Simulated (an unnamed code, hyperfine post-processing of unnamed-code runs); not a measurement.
# 25Mg NMR of paramagnetic MgV2O4

How far does V shift the 25Mg and 17O resonances of MgV2O4 at 340 K?

Main program and level: unnamed code; DFT, PBEsol+U, plane-wave PAW, default files (PAW set soft_2), collinear spin, scalar-relativistic.

### Step 1. The starting structure

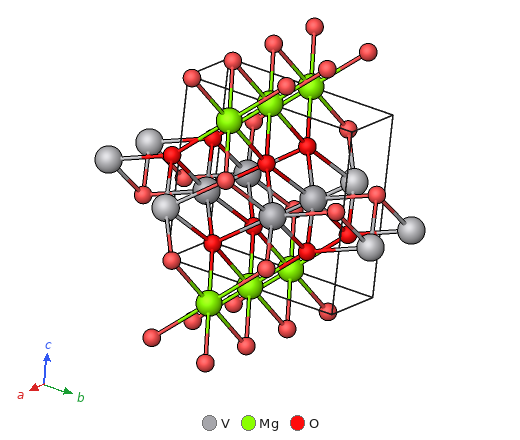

Start, viewed slightly off an axis; vanadium grey, magnesium green, oxygen red. 2×1×1 cells are drawn. Some periodic images of atoms are drawn too.

The cell is a computed entry of the Materials Project; it need not be the form that is stable at ambient conditions. The atoms were relaxed beforehand at this level of theory at fixed cell, with all moments parallel.

### Step 2. All moments parallel

The hyperfine field is read from the state with all V moments parallel, which stands for the saturated paramagnet. A Hubbard U holds the open shell closer to the ion than the plain functional does, which changes how much spin reaches the ligands.

Input file input.yaml:

```yaml
crystal:
  lattice:
    - [3.0532230145, 0.0, 0.0]
    - [-0.0094141091, 5.2316218701, 0.0]
    - [-1.5117950865, -1.2634310359, 4.8879573078]
  atoms:
    - { symbol: V, position: [0.232103951, 0.2363010082, 0.4629368948], spin: 2.0 }
    - { symbol: V, position: [0.767896049, 0.7636989918, 0.5370631052], spin: 2.0 }
    - { symbol: Mg, position: [0.0, 0.5, 0.0] }
    - { symbol: O, position: [0.6306499616, 0.3976663618, 0.2613027019] }
    - { symbol: O, position: [0.1565210473, 0.8494456453, 0.3122171589] }
    - { symbol: O, position: [0.3693500384, 0.6023336382, 0.7386972981] }
    - { symbol: O, position: [0.8434789527, 0.1505543547, 0.6877828411] }
magnetization:
  spin_polarized: true
kpoints:
  mp_grid: { grid: [8, 5, 5] }
scf:
  lower_state_search: "off"
  occupations: { method: fermi_dirac, width: 0.02 }
hamiltonian:
  xc: pbesol
  hubbard: [{ species: V, l: d, u_eff: 3.25 }]
output:
  efg:
    contact_densities: true
    quadrupole_moments_barn: { V: -0.052, Mg: 0.1994, O: -0.02558 }
  forces: false
  write_density: true
  write_potential: true
  elf: true
  volumetric_format: npy
```

Launch:

```
$ dft run input.yaml --threads 4 --pin off --max-ram 8192MiB --backend cpu --events-out ev --progress --plain --runs-dir out
```

Numbers of over 12 decimals in the logs are rounded to 6 here.

Output:

```text
[a pick of lines, long numbers rounded; other set-up, energy and force rows are left out]
Functional definition: PBEsol
Crystal: 7 atoms, lattice volume = 78.077 Å³
Basis set: ecut = 420 eV, 1521 PW (Γ)
Symmetry: 2 space group operations
Magnetic group: BNS 2.4 (UNI 4), of the structure as read, at distance tolerance 4.3e-5 Å
k-points: 101 of 200
Functional: x = pbesol(κ = 0.804, μ = 0.123457), c = pbesol(β = 0.046)
SCF iter   1: F=—  HF=-9926.939188 eV  |F-HF|=—  |Δ(HF+E_count)|=         —  Δρ=6.80e-2 (↑6.80e-2 ↓3.91e-2)  dr2=8.57e0  dr2_m=4.54e-1  M=4.000 μB ∫|m|=5.091 μB  β_m=1.00  ethr=3.10e-3  ⟨swp⟩=6.6  Hψ=32765  notcnv=0
preconditioner: auto → Kerker (q_TF=auto, 2.611 Å⁻¹)  [metal: Δε(μ)=0.003 eV  Ē_g=9.663 eV  σ=0.020 eV  W_gap=0.04  n_scr=28 (ndim 8)  ℏωp=25.2 eV  f_vac=0.032  D(μ)=6.15/eV (n_scr^D=68)]
SCF iter   2: F=—  HF=-9926.675472 eV  |F-HF|=—  |Δ(HF+E_count)|=   2.64e-1  Δρ=2.42e-2 (↑2.42e-2 ↓2.19e-2)  dr2=1.94e0  dr2_m=3.07e-2  M=4.000 μB ∫|m|=4.937 μB  β_m=0.30  ethr=3.10e-3  ⟨swp⟩=2.5  Hψ=14933  notcnv=0  defer=593
SCF iter   3: F=—  HF=-9926.892310 eV  |F-HF|=—  |Δ(HF+E_count)|=   2.17e-1  Δρ=2.10e-2 (↑2.10e-2 ↓1.43e-2)  dr2=9.96e-1  dr2_m=5.69e-2  M=4.000 μB ∫|m|=4.808 μB  β_m=0.30  ethr=3.10e-3  ⟨swp⟩=2.0  Hψ=8367  notcnv=0  defer=593
SCF iter   4: F=—  HF=-9926.969231 eV  |F-HF|=—  |Δ(HF+E_count)|=   7.69e-2  Δρ=1.16e-2 (↑1.16e-2 ↓1.01e-2)  dr2=1.78e-1  dr2_m=5.32e-2  M=4.000 μB ∫|m|=4.707 μB  β_m=0.30  ethr=1.66e-3  ⟨swp⟩=2.7  Hψ=14600  notcnv=0  defer=590
SCF iter   5: F=—  HF=-9927.181025 eV  |F-HF|=—  |Δ(HF+E_count)|=   2.12e-1  Δρ=1.68e-2 (↑1.68e-2 ↓7.19e-3)  dr2=1.44e-1  dr2_m=8.41e-2  M=4.000 μB ∫|m|=4.620 μB  β_m=0.30  ethr=2.97e-4  ⟨swp⟩=2.1  Hψ=8805  notcnv=0  defer=588
SCF iter   6: F=—  HF=-9927.401074 eV  |F-HF|=—  |Δ(HF+E_count)|=   2.20e-1  Δρ=1.31e-2 (↑1.31e-2 ↓8.07e-3)  dr2=4.02e-2  dr2_m=7.05e-2  M=4.000 μB ∫|m|=4.557 μB  β_m=0.30  ethr=2.40e-4  ⟨swp⟩=3.2  Hψ=14010  notcnv=0  defer=586
SCF iter   7: F=—  HF=-9927.620061 eV  |F-HF|=—  |Δ(HF+E_count)|=   2.19e-1  Δρ=1.18e-2 (↑1.18e-2 ↓6.59e-3)  dr2=2.56e-2  dr2_m=5.53e-2  M=4.000 μB ∫|m|=4.490 μB  β_m=0.30  ethr=6.70e-5  ⟨swp⟩=2.4  Hψ=10356  notcnv=0  defer=586
SCF iter   8: F=—  HF=-9927.773076 eV  |F-HF|=—  |Δ(HF+E_count)|=   1.53e-1  Δρ=7.81e-3 (↑6.38e-3 ↓7.81e-3)  dr2=6.73e-3  dr2_m=3.45e-2  M=4.000 μB ∫|m|=4.440 μB  β_m=0.30  ethr=4.27e-5  ⟨swp⟩=3.2  Hψ=14519  notcnv=0  defer=591
SCF iter   9: F=—  HF=-9927.871090 eV  |F-HF|=—  |Δ(HF+E_count)|=   9.80e-2  Δρ=6.64e-3 (↑6.64e-3 ↓5.36e-3)  dr2=4.05e-3  dr2_m=2.52e-2  M=4.000 μB ∫|m|=4.383 μB  β_m=0.30  ethr=1.12e-5  ⟨swp⟩=2.5  Hψ=12619  notcnv=0  defer=599
SCF iter  10: F=—  HF=-9927.932509 eV  |F-HF|=—  |Δ(HF+E_count)|=   6.14e-2  Δρ=5.48e-3 (↑5.48e-3 ↓4.33e-3)  dr2=3.44e-3  dr2_m=1.68e-2  M=4.000 μB ∫|m|=4.344 μB  β_m=0.30  ethr=6.75e-6  ⟨swp⟩=2.5  Hψ=13320  notcnv=0  defer=601
[...]
SCF iter  20: F=—  HF=-9928.030410 eV  |F-HF|=—  |Δ(HF+E_count)|=   1.09e-3  Δρ=2.42e-4 (↑2.42e-4 ↓4.08e-5)  dr2=2.86e-5  dr2_m=9.49e-6  M=4.000 μB ∫|m|=4.188 μB  β_m=1.00  ethr=1.01e-7  ⟨swp⟩=2.7  Hψ=14420  notcnv=0  defer=619
SCF iter  21: F=—  HF=-9928.030940 eV  |F-HF|=—  |Δ(HF+E_count)|=   5.31e-4  Δρ=3.64e-4 (↑3.64e-4 ↓2.85e-5)  dr2=4.04e-5  dr2_m=2.35e-5  M=4.000 μB ∫|m|=4.188 μB  β_m=1.00  ethr=4.76e-8  ⟨swp⟩=3.0  Hψ=18790  notcnv=0  defer=624  recentre
SCF iter  22: F=—  HF=-9928.030820 eV  |F-HF|=—  |Δ(HF+E_count)|=   1.21e-4  Δρ=3.39e-4 (↑3.39e-4 ↓4.82e-5)  dr2=3.91e-5  dr2_m=1.95e-5  M=4.000 μB ∫|m|=4.189 μB  β_m=0.76  ethr=4.76e-8  ⟨swp⟩=2.6  Hψ=14403  notcnv=0  defer=624
SCF iter  23: F=—  HF=-9928.031030 eV  |F-HF|=—  |Δ(HF+E_count)|=   2.10e-4  Δρ=1.66e-4 (↑1.66e-4 ↓1.15e-5)  dr2=6.89e-6  dr2_m=4.72e-6  M=4.000 μB ∫|m|=4.189 μB  β_m=0.88  ethr=4.76e-8  ⟨swp⟩=2.4  Hψ=13585  notcnv=0  defer=624
SCF iter  24: F=—  HF=-9928.031059 eV  |F-HF|=—  |Δ(HF+E_count)|=   2.96e-5  Δρ=1.78e-4 (↑1.78e-4 ↓1.92e-5)  dr2=1.22e-5  dr2_m=5.17e-6  M=4.000 μB ∫|m|=4.189 μB  β_m=0.94  ethr=1.15e-8  ⟨swp⟩=2.1  Hψ=13361  notcnv=0  defer=620
SCF iter  25: F=—  HF=-9928.031097 eV  |F-HF|=—  |Δ(HF+E_count)|=   3.76e-5  Δρ=9.55e-5 (↑9.55e-5 ↓5.26e-5)  dr2=7.16e-6  dr2_m=1.43e-6  M=4.000 μB ∫|m|=4.189 μB  β_m=0.93  ethr=1.15e-8  ⟨swp⟩=2.4  Hψ=13273  notcnv=0  defer=620
SCF iter  26: F=—  HF=-9928.031099 eV  |F-HF|=—  |Δ(HF+E_count)|=   1.96e-6  Δρ=1.06e-4 (↑1.06e-4 ↓1.50e-5)  dr2=5.01e-6  dr2_m=1.87e-6  M=4.000 μB ∫|m|=4.189 μB  β_m=0.96  ethr=1.15e-8  ⟨swp⟩=2.0  Hψ=13181  notcnv=0  defer=620
SCF iter  27: F=—  HF=-9928.031111 eV  |F-HF|=—  |Δ(HF+E_count)|=   1.23e-5  Δρ=2.08e-5 (↑2.08e-5 ↓9.23e-6)  dr2=7.35e-7  dr2_m=5.56e-8  M=4.000 μB ∫|m|=4.189 μB  β_m=0.98  ethr=8.35e-9  ⟨swp⟩=2.0  Hψ=13142  notcnv=0  defer=618
SCF iter  28: F=—  HF=-9928.031112 eV  |F-HF|=—  |Δ(HF+E_count)|=   1.36e-6  Δρ=1.00e-5 (↑1.00e-5 ↓6.22e-6)  dr2=2.89e-7  dr2_m=1.29e-8  M=4.000 μB ∫|m|=4.189 μB  β_m=0.99  ethr=1.23e-9  ⟨swp⟩=2.0  Hψ=13136  notcnv=0  defer=618
SCF iter  29: F=-9928.031113 eV  HF=-9928.031113 eV  |F-HF|=3.99e-8  |Δ(HF+E_count)|=   1.89e-7  Δρ=6.02e-6 (↑6.02e-6 ↓4.91e-6)  dr2=9.44e-8  dr2_m=1.91e-9  M=4.000 μB ∫|m|=4.189 μB  ethr=1.67e-10  ⟨swp⟩=7.8  Hψ=28184  notcnv=0
SCF 1 converged in 29 iterations: F = -9928.031113 eV  dr2 = 9.44e-8
SCF converged after 29 iterations
Magnetization: 4.0000 μB (32.0000 up, 28.0000 down)
Absolute magnetization: 4.1905 μB (∫|ρ↑−ρ↓|, with the PAW one-centre terms)
Per-site moments (μB) at R_I (Å): [(1.536167, 0.815072), (1.536167, 0.815072), (0.00140719, 0.863742), (-0.00396927, 0.852479), (-0.017698, 0.815072), (-0.00396927, 0.852479), (-0.017698, 0.815072)]
Free energy (F): -9928.031113 eV
Fermi energy:    10.228083 eV
--- PAW observables at the nuclei: V_zz in 10²¹ V/m², potentials from the cell's mean, atoms counted from 1 ---
  atom   1  V  V_zz =    -7.879205   η = 0.5848   by run symmetry: allowed   C_q = +9.9070 MHz
            electrostatic potential = -2689.759350 V   contact ρ = 65836.905170 e/Å³   contact ρ_s (e/Å³): all electrons -1.130290, valence +2.145497
  atom   2  V  V_zz =    -7.879205   η = 0.5848   by run symmetry: allowed   C_q = +9.9070 MHz
            electrostatic potential = -2689.759350 V   contact ρ = 65836.905170 e/Å³   contact ρ_s (e/Å³): all electrons -1.130290, valence +2.145497
  atom   3  Mg V_zz =    -1.022547   η = 0.3991   by run symmetry: allowed   C_q = -4.9302 MHz
            electrostatic potential = -1104.007299 V   contact ρ = 7761.526379 e/Å³   contact ρ_s (e/Å³): all electrons +0.130077, valence +0.129637
  atom   4  O  V_zz =    -1.193619   η = 0.0694   by run symmetry: allowed   C_q = +0.7383 MHz
            electrostatic potential = -623.361017 V   contact ρ = 2142.480153 e/Å³   contact ρ_s (e/Å³): all electrons -0.050045, valence -0.059769
  atom   5  O  V_zz =    -0.511981   η = 0.9561   by run symmetry: allowed   C_q = +0.3167 MHz
            electrostatic potential = -623.619276 V   contact ρ = 2142.711353 e/Å³   contact ρ_s (e/Å³): all electrons -0.173265, valence -0.206087
  atom   6  O  V_zz =    -1.193619   η = 0.0694   by run symmetry: allowed   C_q = +0.7383 MHz
            electrostatic potential = -623.361017 V   contact ρ = 2142.480153 e/Å³   contact ρ_s (e/Å³): all electrons -0.050045, valence -0.059769
  atom   7  O  V_zz =    -0.511981   η = 0.9561   by run symmetry: allowed   C_q = +0.3167 MHz
            electrostatic potential = -623.619276 V   contact ρ = 2142.711353 e/Å³   contact ρ_s (e/Å³): all electrons -0.173265, valence -0.206087
--- Band table (eV; the first three rows and the last of 202) ---
  k-point 0 ↑: bands = ["-64.5721", "-55.3893", "-55.3585", "-31.5458", "-31.5110", "-31.4999", "-29.6610", "-29.4372", "-29.3534", "-29.3294", "-29.0592", "-29.0034", "-9.5846", "-8.2829", "-8.0902", "-8.0834", "2.7218", "3.4001", "4.5629", "4.7573", "4.9653", "5.1924", "5.2880", "6.1641", "6.2775", "7.1149", "7.3416", "7.3638", "8.3054", "8.3730", "8.5368", "8.9289", "11.0522", "11.6325", "12.9523", "13.0912", "13.4008", "13.4232", "13.5625"]
  k-point 1 ↑: bands = ["-64.5718", "-55.3893", "-55.3586", "-31.5457", "-31.5110", "-31.4999", "-29.6608", "-29.4375", "-29.3538", "-29.3292", "-29.0592", "-29.0034", "-9.5149", "-8.3099", "-8.1681", "-8.0741", "2.9742", "3.3201", "4.4742", "4.7749", "5.0484", "5.3226", "5.3372", "6.1238", "6.3706", "6.6827", "7.2020", "7.3012", "8.3131", "8.4226", "8.4733", "8.9244", "11.0913", "11.6200", "13.0939", "13.4252", "13.4413", "13.4697", "13.5883"]
  k-point 2 ↑: bands = ["-64.5713", "-55.3893", "-55.3586", "-31.5456", "-31.5110", "-31.5000", "-29.6605", "-29.4380", "-29.3544", "-29.3289", "-29.0592", "-29.0034", "-9.3743", "-8.4575", "-8.1634", "-8.1123", "3.1184", "3.6333", "4.4490", "4.8044", "5.1020", "5.3880", "5.5338", "5.7212", "6.0494", "6.6221", "7.0242", "7.2356", "8.3219", "8.4019", "8.4438", "8.9171", "11.1496", "11.6066", "13.1868", "13.3766", "13.4687", "13.4778", "14.7031"]
  k-point 100 ↓: bands = ["-64.5684", "-53.4637", "-53.4634", "-31.5422", "-31.5393", "-31.4963", "-28.0476", "-28.0422", "-27.4239", "-27.4193", "-26.9917", "-26.9907", "-8.3513", "-8.2840", "-8.1428", "-8.0944", "3.2677", "3.5455", "4.3587", "4.6450", "5.6882", "5.7507", "5.8233", "5.9233", "6.4223", "6.4712", "6.6510", "6.7957", "12.0678", "12.1900", "13.6538", "13.6919", "14.0570", "14.0931", "14.2081", "14.4255", "14.5492", "14.6002", "17.5826"]
Occupation matrices written to <dir>
```

Run time: 25 s. Hardware: 4 threads of Arm Neoverse V2, shared host; peak memory 0.83 GiB; 94 s of CPU time.

The cell holds 4.00 μB on 2 V, so S = 1.00. The contact field is B = (2μ₀/3) μB ρ_s, 7.769 T for 1 e/Å³, and A_iso = γB/(2πS) sums over all ions. The valence part leaves out the polarisation of the shells that the files keep in the core (H has none; for Li and Na most or all inner electrons count as valence):

```tsv
site	atom	atoms in cell	links to V	field (T)	valence part (T)	A_iso (MHz)
Mg	3	1	12 V through links of 88 to 95° (8), 98° (4), 155° (2) and 170° (4)	1.01	1.01	-2.64
O(1)	4	2	bonded to 3 V at 2.07 to 2.13 Å	-0.389	-0.464	2.25
O(2)	5	2	bonded to 3 V at 1.98 to 2.02 Å	-1.35	-1.60	7.77
```

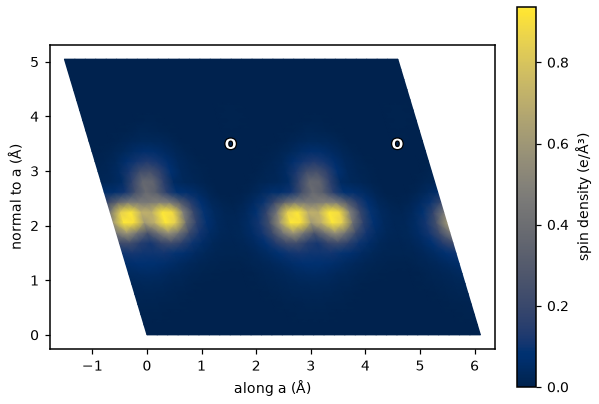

Spin density in the ac plane at fractional y = 0.151, with atoms of O within 0.2 Å of it.

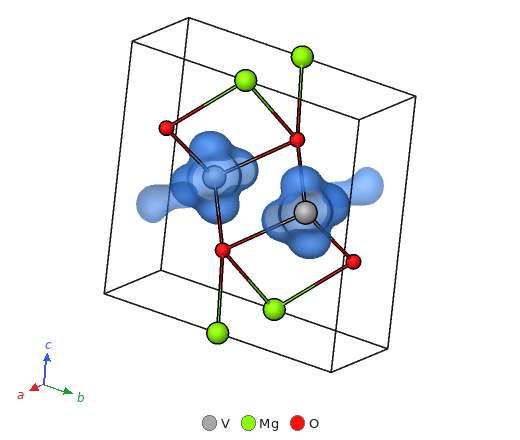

Surface of spin density = 0.21 e/Å³, which holds about 70 % of the integral of its size.

### Step 3. Reversing single moments

Above the ordering point the moments are not free: their couplings set the Weiss constant, which scales every shift. Reversing one ion measures these couplings, and shows at once how much of each shift that ion sends.

input.yaml, the sections that differ from step 2:

```yaml
crystal:
  lattice:
    - [3.0532230145, 0.0, 0.0]
    - [-0.0094141091, 5.2316218701, 0.0]
    - [-1.5117950865, -1.2634310359, 4.8879573078]
  atoms:
    - { symbol: V, position: [0.232103951, 0.2363010082, 0.4629368948], spin: -1.5 }
    - { symbol: V, position: [0.767896049, 0.7636989918, 0.5370631052], spin: 1.5 }
    - { symbol: Mg, position: [0.0, 0.5, 0.0] }
    - { symbol: O, position: [0.6306499616, 0.3976663618, 0.2613027019] }
    - { symbol: O, position: [0.1565210473, 0.8494456453, 0.3122171589] }
    - { symbol: O, position: [0.3693500384, 0.6023336382, 0.7386972981] }
    - { symbol: O, position: [0.8434789527, 0.1505543547, 0.6877828411] }
output:
  efg:
    contact_densities: true
    quadrupole_moments_barn: { V: -0.052, Mg: 0.1994, O: -0.02558 }
  forces: false
# magnetization, kpoints, scf, hamiltonian: as in step 2
```

Output:

```text
[a pick of lines, long numbers rounded; other set-up, energy and force rows are left out]
[...]
atom   1  V  V_zz =    +7.327286   η = 0.9812   by run symmetry: allowed   C_q = -9.2130 MHz
[...]
atom   2  V  V_zz =    +7.327261   η = 0.9812   by run symmetry: allowed   C_q = -9.2130 MHz
[...]
atom   3  Mg V_zz =    -1.031747   η = 0.4011   by run symmetry: allowed   C_q = -4.9745 MHz
[...]
atom   4  O  V_zz =    -1.464438   η = 0.1230   by run symmetry: allowed   C_q = +0.9058 MHz
[...]
atom   5  O  V_zz =    +0.592746   η = 0.5355   by run symmetry: allowed   C_q = -0.3666 MHz
[...]
atom   6  O  V_zz =    -1.464429   η = 0.1230   by run symmetry: allowed   C_q = +0.9058 MHz
[...]
atom   7  O  V_zz =    +0.592748   η = 0.5355   by run symmetry: allowed   C_q = -0.3666 MHz
[...]
Occupation matrices written to <dir>
```

Run time: 39 s. Hardware: 4 threads; peak memory 0.79 GiB; 2.5 min of CPU time.

The parallel state has -9928.0311 eV at zero smearing. Each flip reverses one ion with all its periodic images. It gives an energy and, by half the change of the contact field, the share of that set of ions in each shift at 340 K (ppm; atoms of one site can get unlike shares):

```tsv
atom reversed	energy (eV)	change (meV)	Mg	O(1)	O(2)
V1	-9928.0434	-12.3	1330	-589 / -436	-1950 / -1590
```

In mean-field theory Θ = ΔE (S + 1) / (6 S k_B): Θ = -48 K. Couplings between an ion and its own images are missing, and in this cell images lie no farther than 1.2 times the shortest distance between magnetic ions, so couplings that may matter are lost and this Θ is not relied on. Θ = 0 is used for the shifts.

### Step 4. Other levels of theory

Spin transfer to the ligands hangs on how far the functional delocalises the open shell, so other levels show how much the fields depend on it.

Contact fields (T) with all moments parallel; times on 4 threads of Arm Neoverse V2, shared host. Each level takes the cutoff that its files ask for.

```tsv
level	moment (μB)	time	Mg	O(1)	O(2)
PBEsol +U V 3.25 eV	4.00	25 s	1.01	-0.389	-1.35
r2SCAN	4.00	56 s	1.02	1.03	0.107
r2SCAN +U V 2 eV	4.00	64 s	0.709	0.775	-0.0750
```

### Step 5. From fields to shifts

The shift is δ = B · g μB (S + 1) / (3 k_B (T − Θ)) with g = 2; at 340 K and Θ = 0 K one tesla gives 2634 ppm. The anisotropy is a sum over point dipoles on the V ions, scaled alike; on atoms bound to V, spin in their own p shell adds an anisotropy that this leaves out.

```tsv
site	nucleus	δ_iso (ppm)	with the calculated Θ	reduced anisotropy (ppm)	asymmetry
Mg	25Mg	2660	2340	807	0.20
O(1)	17O	-1020	-899	-252	0.82
O(2)	17O	-3550	-3110	-614	0.17
```

The reduced anisotropy is δ_zz − δ_iso, with zz the principal value farthest from δ_iso. The Weiss constant adds its own doubt: exchange couplings from semilocal functionals with a U can miss even their sign, and a Θ lower by 100 K would lower every shift by 23 %.

### Step 6. Results

| Quantity | Value |
| --- | --- |
| spin of V | 1.00 |
| Weiss constant, mean field (rough, not used) | -48 K |
| 25Mg contact shift at 340 K, Θ = 0 K | 2660 ppm |
| 17O contact shift at 340 K, Θ = 0 K | -1020, -3550 ppm |

**Reading.** At 340 K the V moments shift 25Mg on Mg by 2660 ppm, 17O on O(1) by -1020 ppm and 17O on O(2) by -3550 ppm, scaled with a pure Curie law. No measured Weiss constant is at hand, and the one from single flips is too rough to scale with, so the shifts are given for a pure Curie law; each 30 K of Θ would move them by about 9 %. The flip reverses only 4 of the 6 nearest couplings; if all are alike and farther ones are small, Θ would be near -71 K, and at 340 K every shift would be 0.83 times the value at Θ = 0. The calculated Θ of -48 K would multiply them by 0.88. Over the levels shown that keep the moment, the field at Mg runs from 0.709 T (r2SCAN +U V 2 eV) to 1.02 T (r2SCAN); among the sites in the table it changes sign at O(1) and O(2). On O(1) and O(2) the levels differ even in sign, so neither size nor sign of that shift is settled. 2 further runs of this session (trial settings, or flips that did not finish) are not shown. All this holds only well above the ordering temperature and the strongest exchange, neither of which is computed. The orbital (chemical) shift and the pseudocontact shift from g anisotropy are not included. The moment is taken as spin only; V in this state can carry an orbital part, which tends to lower the real effective moment. For anions bound to the magnetic ion the point-dipole anisotropy lacks the spin in their own p orbitals, and their lines are broad and relax fast. The dipole sum is for a spherical crystallite; bulk susceptibility, which broadens real lines, and quadrupolar couplings are left out.

[Logs are printed without paths, hosts, clocks, repeated set-up lines and the standing remarks that a program may print on its own settings, such as how far it seeks lower states.]

[Hosts, paths, dates, database ids (printed as entryN), source tags and the programs' standing remarks are cut or masked in the printed files.]
